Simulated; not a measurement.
# How the field shapes the ¹⁷O line of CdHClO

CdHClO (space group P6₃mc, No. 186). The field gradients at the nuclei come from a PBEsol calculation by the program. ¹⁷O has spin 5/2. Drawn is its central transition under fast spinning, to second order in the quadrupolar coupling, with 1.2 ppm of broadening; dotted lines mark the isotropic shift.

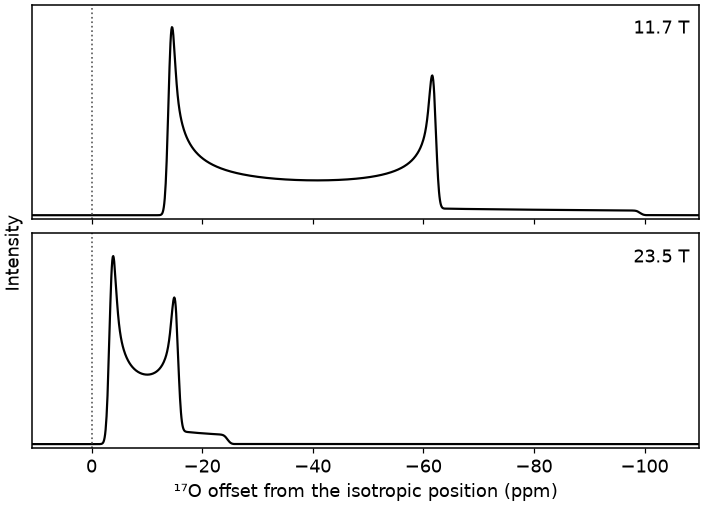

| site | neighbours | atoms in the computed cell | C_Q (MHz) | η |
| --- | --- | --- | --- | --- |
| O | the oxygen of a hydroxyl group | 2 | 5.49 | 0.00 |

One site gives one such line: its steps and horns come from crystallites in all orientations, not from several sites. The second-order effect pulls the line to the right of its isotropic position, the centre of gravity of O by 39.7 ppm at 11.7 T and by 9.8 ppm at 23.5 T. In ppm it falls with the square of the field, so the line also narrows by the same factor, 4.0.

Cost of the run (SCF and fields at the nuclei, PBEsol, CdHClO, 8 atoms, k-mesh 11×11×4, cutoff 420 eV): 5 s of wall time on 4 threads of Arm Neoverse V1, shared host.
